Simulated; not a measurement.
# The substitutional impurity N_O in ZnO (P6_3mc) at charge −1

Aim: the structure, spin and electronic states of N_O in ZnO (P6_3mc) with charge −1. The model is a cell of 72 host atoms with 1 O taken out and 1 N put in.

Calculated with an electronic-structure code; plane-wave PAW DFT, PBE; relaxation and single points of a defect supercell at fixed charge in a uniform background.

## Step 1: The structure

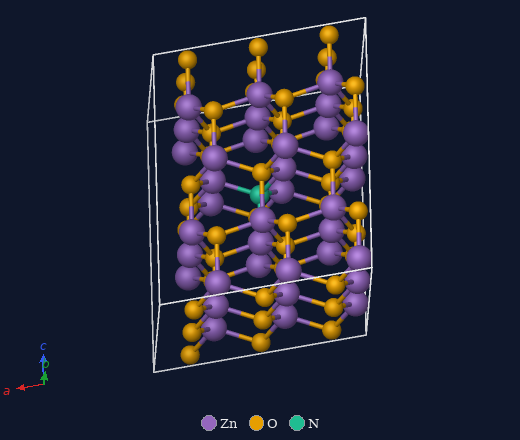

The cell as given, from a free direction (zinc purple, oxygen orange, nitrogen teal). Some periodic images of atoms are drawn too.

The cell holds 72 atoms: 36 Zn, 35 O and 1 N. Its edges and angles: a = 9.840 Å, b = 9.840 Å, c = 10.588 Å, α = 90.0°, β = 90.0°, γ = 120.0°. It derives from ZnO (space group P6_3mc). Nearest the centre at fractional (0.556, 0.444, 0.440): N36 at 0.00 Å, Zn30 at 2.00 Å, Zn62 at 2.00 Å, Zn38 at 2.00 Å, Zn33 at 2.01 Å, O27 at 3.25 Å, O31 at 3.25 Å, O59 at 3.25 Å. The cell carries charge −1.

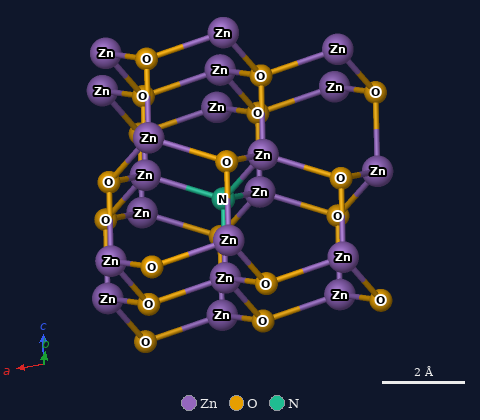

The atoms within 5 Å of the centre.

Coordinates:

```xyz
72
Lattice="9.8399 0.0000 0.0000 -4.9199 8.5216 0.0000 0.0000 0.0000 10.5879" Properties=species:S:1:pos:R:3 pbc="T T T"
Zn    1.6400    0.9468    2.6547
Zn    0.0000    1.8937    0.0077
O     0.0000    1.8937    2.0146
O     1.6400    0.9468    4.6616
Zn    1.6400    0.9468    7.9487
Zn    0.0000    1.8937    5.3017
O     0.0000    1.8937    7.3085
O     1.6400    0.9468    9.9555
Zn    0.0000    3.7874    2.6547
Zn   -1.6400    4.7342    0.0077
O    -1.6400    4.7342    2.0146
O     0.0000    3.7874    4.6616
Zn    0.0000    3.7874    7.9487
Zn   -1.6400    4.7342    5.3017
O    -1.6400    4.7342    7.3085
O     0.0000    3.7874    9.9555
Zn   -1.6400    6.6279    2.6547
Zn   -3.2800    7.5747    0.0077
O    -3.2800    7.5747    2.0146
O    -1.6400    6.6279    4.6616
Zn   -1.6400    6.6279    7.9487
Zn   -3.2800    7.5747    5.3017
O    -3.2800    7.5747    7.3085
O    -1.6400    6.6279    9.9555
Zn    4.9199    0.9468    2.6547
Zn    3.2800    1.8937    0.0077
O     3.2800    1.8937    2.0146
O     4.9199    0.9468    4.6616
Zn    4.9199    0.9468    7.9487
Zn    3.2800    1.8937    5.3017
O     3.2800    1.8937    7.3085
O     4.9199    0.9468    9.9555
Zn    3.2800    3.7874    2.6547
Zn    1.6400    4.7342    0.0077
O     1.6400    4.7342    2.0146
N     3.2800    3.7874    4.6616
Zn    3.2800    3.7874    7.9487
Zn    1.6400    4.7342    5.3017
O     1.6400    4.7342    7.3085
O     3.2800    3.7874    9.9555
Zn    1.6400    6.6279    2.6547
Zn    0.0000    7.5747    0.0077
O     0.0000    7.5747    2.0146
O     1.6400    6.6279    4.6616
Zn    1.6400    6.6279    7.9487
Zn    0.0000    7.5747    5.3017
O     0.0000    7.5747    7.3085
O     1.6400    6.6279    9.9555
Zn    8.1999    0.9468    2.6547
Zn    6.5599    1.8937    0.0077
O     6.5599    1.8937    2.0146
O     8.1999    0.9468    4.6616
Zn    8.1999    0.9468    7.9487
Zn    6.5599    1.8937    5.3017
O     6.5599    1.8937    7.3085
O     8.1999    0.9468    9.9555
Zn    6.5599    3.7874    2.6547
Zn    4.9199    4.7342    0.0077
O     4.9199    4.7342    2.0146
O     6.5599    3.7874    4.6616
Zn    6.5599    3.7874    7.9487
Zn    4.9199    4.7342    5.3017
O     4.9199    4.7342    7.3085
O     6.5599    3.7874    9.9555
Zn    4.9199    6.6279    2.6547
Zn    3.2800    7.5747    0.0077
O     3.2800    7.5747    2.0146
O     4.9199    6.6279    4.6616
Zn    4.9199    6.6279    7.9487
Zn    3.2800    7.5747    5.3017
O     3.2800    7.5747    7.3085
O     4.9199    6.6279    9.9555
```

Screening for the image-charge correction: ε∞ = (5.21, 5.21, 5.27), ε0 = (10.46, 10.46, 11.47), from a response run on this crystal (DFPT, PBE) at that run's own cell.

The cell's shortest repeat is 9.8 Å.

## Step 2: Relaxation, PBE

Each atom starts 0.03 Å or so off its site in a random direction: a symmetric start keeps its symmetry, and would miss off-centre moves and Jahn–Teller distortions. Forces are taken at the zone centre alone. The cell holds 1 electron more than the neutral one, with a uniform background that keeps it neutral on the whole.

File qm1.relax_smeared/input.yaml:

```yaml
crystal:
  lattice:
    - [3.27996292, 0.0, 0.0]
    - [-1.63998146, 2.84053121, 0.0]
    - [0.0, 0.0, 5.29396839]
  atoms:
    - { symbol: Zn, position: [0.66666667, 0.33333333, 0.50145862] }
    - { symbol: Zn, position: [0.33333333, 0.66666667, 0.00145862] }
    - { symbol: O, position: [0.33333333, 0.66666667, 0.38054138] }
    - { symbol: O, position: [0.66666667, 0.33333333, 0.88054138] }
  supercell: [3, 3, 2]
  defects: [{ substitution: { at: 35, symbol: "N" } }]
total_charge: -1
basis:
  ecutwfc: 420
  xc_grid: 2
hamiltonian:
  xc: pbe
  pseudopotentials: { kind: paw, paw: { folder: soft_1 } }
kpoints:
  mp_grid: { grid: [1, 1, 1] }
scf:
  occupations: { method: fermi_dirac, width: 0.01 }
  max_iter: 60
output:
  forces: true
  charged_corrections:
    epsilon: [5.21, 5.21, 5.27]
    static_epsilon: [10.46, 10.46, 11.47]
relax:
  f_tol: 0.008
  max_steps: 80
  random_displacement: { amplitude: 0.03, seed: 5 }
checkpoint:
  write: "../qm1.relax_smeared.run"
  compress: false
  write_wavefunctions: true
  write_every: 100000
```

Started as:

```sh
> dft run input.yaml --threads 4 --pin off --max-ram 7536MiB --backend cpu --events-out ev --progress --plain --runs-dir out
```

Numbers of over 12 decimals in the logs are rounded to 6 here.

What it wrote:

```text
[... repeated set-up lines and file paths are left out, and long positions are rounded to six places ...]
Engine: dft, aarch64-unknown-linux-gnu
Pseudopotentials: kind: paw
Pseudopotential: Zn, paw, valence charge 12, recommended cutoff 420 eV (normal), soft_1/Zn.paw
Pseudopotential: O, paw, valence charge 6, recommended cutoff 420 eV (normal), soft_1/O.paw
Pseudopotential: N, paw, valence charge 5, recommended cutoff 420 eV (normal), soft_1/N.paw
Functional definition: PBE
  parameter kappa = 0.804
  parameter beta = 0.066725
  exchange = pbe_x(kappa = kappa, mu = beta*pi^2/3)
  correlation = pbe_c(beta = beta)
Crystal: 72 atoms, lattice volume = 887.815 Å³
Basis set: ecut = 420 eV, 17399 PW (Γ), exchange–correlation on 144×144×144 points (8 copies of the dense FFT grid, shifted against one another)
Bands: 396, of which v1, the nominal top of the filled ones, is band 324 counted from 1 (323 counted from 0)
Symmetry: 1 space group operations
k-points: 1
Non-local potential: Zn, projectors of the file, l = 0: 2, l = 1: 2, l = 2: 3, l = 3: 1
Non-local potential: O, projectors of the file, l = 0: 2, l = 1: 2, l = 2: 1
Non-local potential: N, projectors of the file, l = 0: 2, l = 1: 2, l = 2: 1
PAW form: soft (Blöchl's): semilocal exchange-correlation on the pseudo side does not see the compensation charge
PAW one-centre angular grid: Zn, 590 points (default); XC on 64 Gauss nodes
PAW one-centre angular grid: O, 110 points (default); XC on 64 Gauss nodes
PAW one-centre angular grid: N, 110 points (default); XC on 64 Gauss nodes
Initial density: superposition of atomic densities (chi_scale 0.1, normalization cell, long waves kept (reshape's long-wave potential 0.23 eV rms))
Initial wavefunctions: pseudopotential atomic-orbital guess
Functional: x = pbe(κ = 0.804, μ = 0.219515), c = pbe(β = 0.066725)
SCF iter   1: F=—  HF=-139748.399881 eV  |F-HF|=—  |Δ(HF+E_count)|=         —  Δρ=1.04e-1  dr2=6.12e1  ethr=3.10e-3  ⟨swp⟩=6.0  Hψ=1570  notcnv=0  defer=48
preconditioner: auto → Resta (q_TF=auto, 2.589 Å⁻¹)  ε∞=6.6  [insulator: Δε(μ)=0.983 eV  Ē_g=13.409 eV  σ=0.010 eV  W_gap=1.00  n_scr=242 (ndim 8)  ℏωp=31.7 eV  f_vac=0.001  D(μ)=0.00/eV (n_scr^D=0)  ε∞_Penn≈6.6]
SCF iter   2: F=—  HF=-139734.008732 eV  |F-HF|=—  |Δ(HF+E_count)|=    1.44e1  Δρ=2.55e-2  dr2=8.87e0  ethr=3.10e-3  ⟨swp⟩=2.0  Hψ=754  notcnv=0  defer=63
SCF iter   3: F=—  HF=-139731.774568 eV  |F-HF|=—  |Δ(HF+E_count)|=    2.23e0  Δρ=1.81e-2  dr2=4.33e0  ethr=1.37e-3  ⟨swp⟩=2.0  Hψ=733  notcnv=0  defer=63
SCF iter   4: F=—  HF=-139731.207080 eV  |F-HF|=—  |Δ(HF+E_count)|=   5.67e-1  Δρ=8.25e-3  dr2=5.36e-1  ethr=6.68e-4  ⟨swp⟩=3.0  Hψ=637  notcnv=0  defer=63
SCF iter   5: F=—  HF=-139731.328405 eV  |F-HF|=—  |Δ(HF+E_count)|=   1.21e-1  Δρ=1.39e-2  dr2=4.50e0  ethr=8.28e-5  ⟨swp⟩=2.0  Hψ=754  notcnv=0  defer=63  recentre
SCF iter   6: F=—  HF=-139731.295726 eV  |F-HF|=—  |Δ(HF+E_count)|=   3.27e-2  Δρ=4.25e-3  dr2=3.31e-1  ethr=8.28e-5  ⟨swp⟩=2.0  Hψ=631  notcnv=0  defer=63
SCF iter   7: F=—  HF=-139731.298080 eV  |F-HF|=—  |Δ(HF+E_count)|=   2.35e-3  Δρ=1.83e-3  dr2=3.24e-2  ethr=5.11e-5  ⟨swp⟩=2.0  Hψ=631  notcnv=0  defer=63
SCF iter   8: F=—  HF=-139731.298714 eV  |F-HF|=—  |Δ(HF+E_count)|=   6.34e-4  Δρ=2.44e-3  dr2=1.49e-1  ethr=5.01e-6  ⟨swp⟩=2.0  Hψ=678  notcnv=0  defer=63
SCF iter   9: F=—  HF=-139731.299921 eV  |F-HF|=—  |Δ(HF+E_count)|=   1.21e-3  Δρ=2.86e-3  dr2=1.43e-1  ethr=5.01e-6  ⟨swp⟩=2.0  Hψ=339  notcnv=0  defer=63
SCF iter  10: F=—  HF=-139731.298886 eV  |F-HF|=—  |Δ(HF+E_count)|=   1.03e-3  Δρ=1.68e-3  dr2=6.74e-2  ethr=5.01e-6  ⟨swp⟩=1.0  Hψ=333  notcnv=0  defer=63
SCF iter  11: F=—  HF=-139731.298240 eV  |F-HF|=—  |Δ(HF+E_count)|=   6.46e-4  Δρ=4.58e-4  dr2=3.70e-3  ethr=5.01e-6  ⟨swp⟩=1.0  Hψ=333  notcnv=0  defer=63
SCF iter  12: F=—  HF=-139731.298214 eV  |F-HF|=—  |Δ(HF+E_count)|=   2.62e-5  Δρ=2.25e-4  dr2=8.80e-4  ethr=5.71e-7  ⟨swp⟩=1.0  Hψ=333  notcnv=0  defer=63
SCF iter  13: F=—  HF=-139731.299159 eV  |F-HF|=—  |Δ(HF+E_count)|=   9.44e-4  Δρ=4.84e-5  dr2=2.53e-5  ethr=1.36e-7  ⟨swp⟩=2.0  Hψ=334  notcnv=0  defer=63
SCF iter  14: F=—  HF=-139731.299164 eV  |F-HF|=—  |Δ(HF+E_count)|=   5.41e-6  Δρ=4.11e-5  dr2=3.23e-5  ethr=3.90e-9  ⟨swp⟩=2.0  Hψ=623  notcnv=0  defer=63
SCF iter  15: F=—  HF=-139731.299165 eV  |F-HF|=—  |Δ(HF+E_count)|=   7.82e-7  Δρ=1.22e-5  dr2=2.73e-6  ethr=3.90e-9  ⟨swp⟩=1.0  Hψ=333  notcnv=0  defer=63
SCF iter  16: F=-139731.299164 eV  HF=-139731.299165 eV  |F-HF|=6.60e-7  |Δ(HF+E_count)|=   1.02e-7  Δρ=6.50e-6  dr2=7.97e-7  ethr=2.47e-10  ⟨swp⟩=3.0  Hψ=1014  notcnv=0
SCF 1 converged in 16 iterations: F = -139731.299164 eV  dr2 = 7.97e-7
  greatest PAW one-centre occupation: 0.988 electrons in one spin orbital (limit 2), on the Zn atom at site 8 (counted from 0), in its partial waves of l = 2
relax step   1: F+E_penalty+E_count = -139731.29916416 eV  Δ(F+E_penalty+E_count) = +0.000e0 eV  max|allowed force component| = 1.211e0 eV/Å  Δτ_max = 0.0000 Å  (16 SCF iters, dr2 threshold 1.60e-6 eV, accepted)
[... the SCF cycles and remarks between the steps are left out from here to the last step ...]
relax step   2: F+E_penalty+E_count = -139731.63232987 eV  Δ(F+E_penalty+E_count) = -3.332e-1 eV  max|allowed force component| = 8.837e-1 eV/Å  Δτ_max = 0.0413 Å  (9 SCF iters, dr2 threshold 9.16e-5 eV, accepted)
relax step   3: F+E_penalty+E_count = -139731.87941203 eV  Δ(F+E_penalty+E_count) = -2.471e-1 eV  max|allowed force component| = 2.785e-1 eV/Å  Δτ_max = 0.0711 Å  (6 SCF iters, dr2 threshold 4.88e-5 eV, accepted)
relax step   4: F+E_penalty+E_count = -139731.89359960 eV  Δ(F+E_penalty+E_count) = -1.419e-2 eV  max|allowed force component| = 4.402e-2 eV/Å  Δτ_max = 0.0168 Å  (6 SCF iters, dr2 threshold 7.70e-6 eV, accepted)
relax step   5: F+E_penalty+E_count = -139731.89383748 eV  Δ(F+E_penalty+E_count) = -2.379e-4 eV  max|allowed force component| = 9.709e-3 eV/Å  Δτ_max = 0.0023 Å  (5 SCF iters, dr2 threshold 1.21e-7 eV, accepted)
SCF iter   1: F=—  HF=-139731.893193 eV  |F-HF|=—  |Δ(HF+E_count)|=         —  Δρ=2.70e-5  dr2=3.71e-6  ethr=4.88e-9  ⟨swp⟩=5.0  Hψ=1373  notcnv=0  defer=63
SCF iter   2: F=—  HF=-139731.893847 eV  |F-HF|=—  |Δ(HF+E_count)|=   6.54e-4  Δρ=1.45e-5  dr2=1.11e-6  ethr=5.73e-10  ⟨swp⟩=2.0  Hψ=780  notcnv=0  defer=63
SCF iter   3: F=—  HF=-139731.893847 eV  |F-HF|=—  |Δ(HF+E_count)|=   1.85e-7  Δρ=5.96e-6  dr2=2.48e-7  ethr=1.72e-10  ⟨swp⟩=2.0  Hψ=622  notcnv=0  defer=63
SCF iter   4: F=-139731.893847 eV  HF=-139731.893847 eV  |F-HF|=1.51e-8  |Δ(HF+E_count)|=   6.44e-8  Δρ=1.60e-6  dr2=2.75e-8  ethr=9.88e-12  ⟨swp⟩=3.0  Hψ=1348  notcnv=0
SCF 6 converged in 4 iterations: F = -139731.893847 eV  dr2 = 2.75e-8
relax step   6: F+E_penalty+E_count = -139731.89384653 eV  Δ(F+E_penalty+E_count) = -9.050e-6 eV  max|allowed force component| = 2.431e-3 eV/Å  Δτ_max = 0.0005 Å  (4 SCF iters, accepted)
NSCF: frozen V_eff on 1 k-points
the band table was solved once a step of the walk had ended and its energy, with any forces and stress, was formed, with the checks that follow a solve (1371 applications of the Hamiltonian). They found nothing against the state; [...]
SCF converged after 4 iterations
Free energy (F): -139731.893847 eV
Harris-Foulkes:  -139731.893847 eV  (|F-HF|=1.51e-8)
Internal energy: -139731.893841 eV  (E = F + TS)
E sigma→0 (E₀):  -139731.893844 eV
Entropy (-TS):   -0.000006 eV (-0.000 meV/atom)
Fermi energy:    7.367928 eV
--- Per-component energies (eV) ---
  E_band       = 923.006222
  E_kinetic    = 11286.475927
  E_local      = -80772.212139  (includes V_loc(G=0)·N_el)
  E_nonlocal   = 31594.853708
  E_hartree    = 30349.103521
  E_xc         = -5357.163481
  E_vxc        = -5068.772059  (∫ρ·V_xc dr)
  E_paw        = -74242.563540  (= ΣΔE_a)
  E_vpaw       = -16815.558617  (= ΣTr[D̂ρ^β])
  E_aug_tail   = 0.017763  (compensation charges beyond the density's cutoff)
  E_ewald      = -52590.405600
  E_smearing   = -0.000006  (= −TS)
  E_closure    = 0.000000  (closes the sum)
  E_deformation_potential = -13.543335  (in the stress; not in F)
  Σ components = -139731.893847   (vs F -139731.893847, Δ=0.00e0)
--- Forces (eV/Å), atoms counted from 1 ---
  atom   1  Zn    -0.00008508    -0.00000485     0.00022313
  atom   2  Zn    -0.00009383    -0.00003783     0.00004065
  [... 24 atoms left out ...]
  atom  27  O     -0.00005471     0.00036560    -0.00033546
  [... 2 atoms left out ...]
  atom  30  Zn    -0.00004823    -0.00002368    -0.00033537
  atom  31  O     -0.00003286    -0.00007732     0.00010406
  [... 1 atom left out ...]
  atom  33  Zn    -0.00000827     0.00008886     0.00119038
  [... 2 atoms left out ...]
  atom  36  N     -0.00005570    -0.00008242    -0.00243021
  [... 1 atom left out ...]
  atom  38  Zn    -0.00015485     0.00018434    -0.00041661
  atom  39  O     -0.00000640    -0.00002930    -0.00008682
  [... 19 atoms left out ...]
  atom  59  O     -0.00024466    -0.00018651    -0.00031824
  [... 2 atoms left out ...]
  atom  62  Zn    -0.00004106     0.00012566    -0.00038946
  atom  63  O      0.00012101     0.00006809     0.00015729
  [... 9 atoms left out ...]
  max |Σ_I F_I| component: 3.71e-5 eV/Å
--- Charged-cell corrections in eV (Makov–Payne, q = -1.000 e, ε = [10.460, 10.460, 11.470]) ---
  F (periodic)     = -139731.893847  (uncorrected; the corrections below are reported, never added to it)
  E_corr1          = +0.197995  (monopole, q²α_M/2ε̄L, of the cell on which ε is isotropic)
  F Makov-Payne    = -139731.695852  (F + E_corr1; no measured alignment; for a localised charge, not one spread in a band: unchecked)
  no potential alignment in this run, which stands beside a crystal: run the host's input off dft write-host-input, and read the two finished runs by dft place-levels (neither reads a slab, a wire or a sheet, whose cell leaves a vacuum)
--- Band table (eV) ---
  k-point 0: bands = ["-11.1049", "-10.7778", "-10.7518", "-10.6969", [... 388 left out ...] "15.4852", "15.4852", "15.6161", "15.8881"]
--- Relaxed structure (6 steps of the walk, 6 accepted, 0 SCFs on fresh bases) ---
  F+E_penalty+E_count = -139731.89384653 eV   max|allowed force component| = 2.431e-3 eV/Å
  atoms:
    - { symbol: Zn, position: [0.224651, 0.112228, 0.251693] }
    - { symbol: Zn, position: [0.111136, 0.222162, 0.001639] }
    [... 24 atoms left out ...]
    - { symbol: O, position: [0.443702, 0.220715, 0.185506] }
    [... 2 atoms left out ...]
    - { symbol: Zn, position: [0.448713, 0.230732, 0.498271] }
    - { symbol: O, position: [0.442845, 0.219000, 0.691994] }
    [... 1 atom left out ...]
    - { symbol: Zn, position: [0.555519, 0.444352, 0.258427] }
    [... 2 atoms left out ...]
    - { symbol: N, position: [0.555526, 0.444357, 0.440431] }
    [... 1 atom left out ...]
    - { symbol: Zn, position: [0.448710, 0.551163, 0.498275] }
    - { symbol: O, position: [0.442842, 0.557036, 0.691998] }
    [... 19 atoms left out ...]
    - { symbol: O, position: [0.779159, 0.556173, 0.185507] }
    [... 2 atoms left out ...]
    - { symbol: Zn, position: [0.769151, 0.551166, 0.498271] }
    - { symbol: O, position: [0.780879, 0.557035, 0.691993] }
    [... 9 atoms left out ...]
```

Elapsed: 52 s, on 4 threads of Arm Neoverse V2, shared host; peak memory 1.4 GiB.

The steps of the relaxation:

| step | energy less that of the first step (eV) | largest force component (eV/Å) |
| --- | --- | --- |
| 1 | 0.0000 | 1.2105 |
| 2 | -0.3332 | 0.8837 |
| 3 | -0.5802 | 0.2785 |
| 4 | -0.5944 | 0.0440 |
| 5 | -0.5947 | 0.0097 |
| 6 | -0.5947 | 0.0024 |

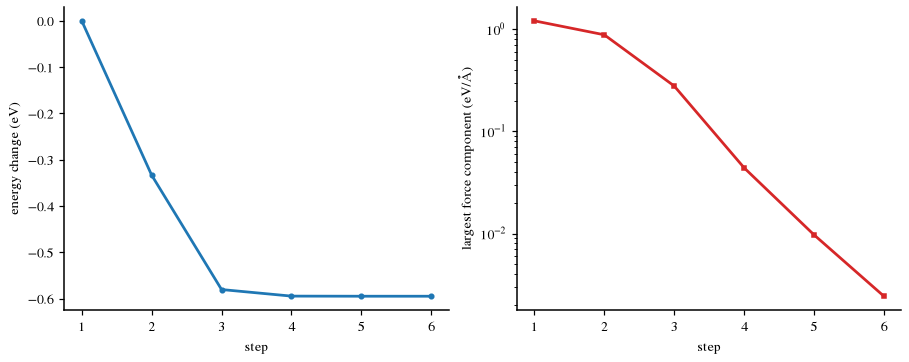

Energy and largest force along the relaxation.

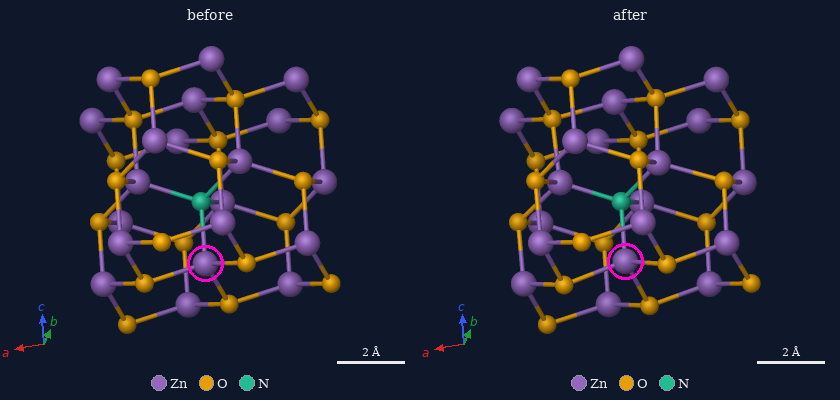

Before and after: the atoms that start within 5 Å of the centre. Zn33, which moves most, is ringed if it is among them.

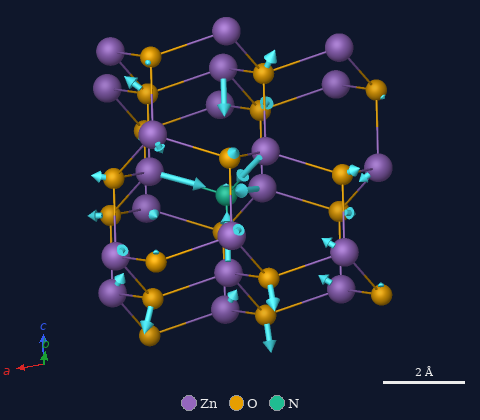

Displacements in the relaxation from the typed sites near the centre, exaggerated, the mean shift taken out; the longest in the cell stands for 0.09 Å.

The atoms that moved most (Å, from the sites as typed, ahead of the random displacement, the mean shift of all atoms taken out):

| atom | dx | dy | dz | length |
| --- | --- | --- | --- | --- |
| Zn33 | 0.000 | 0.000 | 0.085 | 0.085 |
| Zn38 | 0.063 | -0.037 | -0.022 | 0.077 |
| Zn30 | 0.000 | 0.073 | -0.022 | 0.077 |
| Zn62 | -0.063 | -0.037 | -0.022 | 0.077 |
| Zn37 | 0.000 | 0.000 | -0.064 | 0.064 |
| O27 | 0.000 | -0.012 | -0.047 | 0.048 |
| O35 | -0.010 | 0.006 | -0.047 | 0.048 |
| O59 | 0.010 | 0.006 | -0.047 | 0.048 |

The largest force component ends at 0.0024 eV/Å, within the tolerance of 0.008 eV/Å. The energy fell by 0.59 eV, counted from the randomly displaced start.

Neighbours of N36 at the end:

| atom | distance (Å) |
| --- | --- |
| Zn38 | 1.921 |
| Zn62 | 1.921 |
| Zn30 | 1.921 |
| Zn33 | 1.927 |
| Zn37 | 3.217 |
| O63 | 3.284 |
| O31 | 3.284 |
| O39 | 3.284 |
| O44 | 3.304 |
| O28 | 3.304 |
| O68 | 3.304 |
| O60 | 3.304 |
| O4 | 3.304 |
| O12 | 3.304 |
| O59 | 3.304 |
| O35 | 3.304 |

[end of part 1 of 2]

[Logs are printed without paths, hosts, clocks, repeated set-up lines and the standing remarks that a program may print on its own settings, such as how far it seeks lower states.]

[Hosts, paths, dates, database ids (printed as entryN), source tags and the programs' standing remarks are cut or masked in the printed files.]

[A defect's name tells the site on which it was built; relaxed atoms can leave that site.]

[For some hosts the program warned that the k-mesh of the response run may be too coarse for force constants and the static dielectric constant; such warnings are not shown here.]
